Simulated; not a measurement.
# Neighbours in KBr, shell by shell

KBr, cubic, space group Fm3̄m (No. 225); a = 6.604 Å. The picture shows the structure after relaxing cell and atoms with r²SCAN.

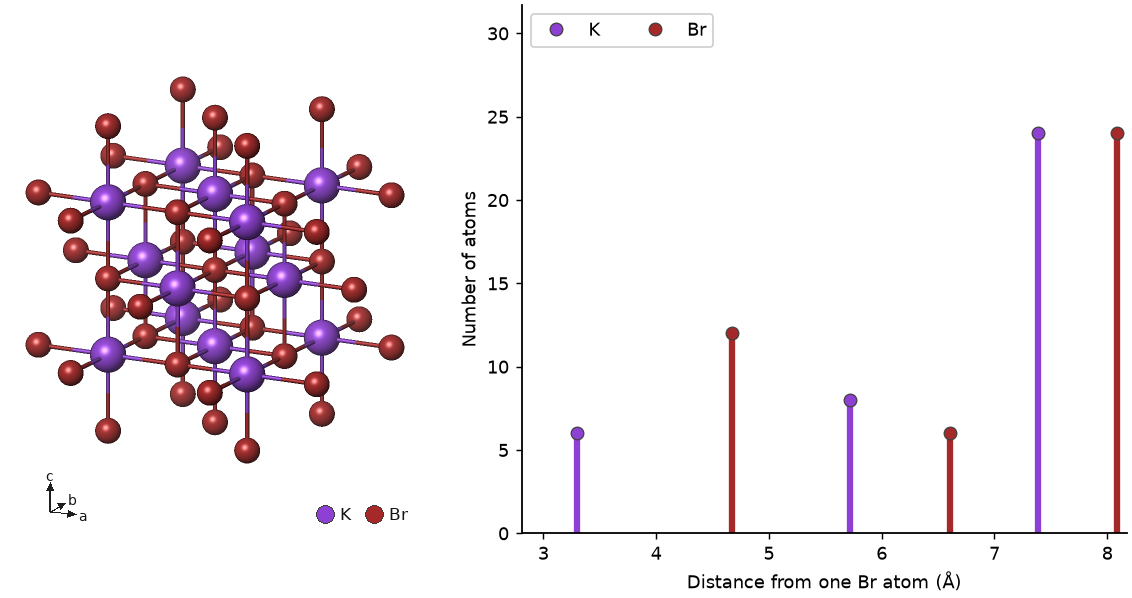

Counting outward from one Br, the atoms come in shells: 6 K at 3.30 Å, 12 Br at 4.67 Å, 8 K at 5.72 Å and 6 Br at 6.60 Å. A pair distribution function has its peaks at these distances, each broadened by the atoms' motion. The nearest other Br atoms lie 4.67 Å away, 1.41 times as far as the first shell.

| distance (Å) | element | atoms |
| --- | --- | --- |
| 3.302 | K | 6 |
| 4.670 | Br | 12 |
| 5.720 | K | 8 |
| 6.604 | Br | 6 |
| 7.384 | K | 24 |
| 8.089 | Br | 24 |

Measured cost: 5 s on 2 threads of Arm Neoverse V1, shared host (cell relaxation, r2SCAN, KBr, 2 atoms, k-mesh 6×6×6, cutoff 500 eV).
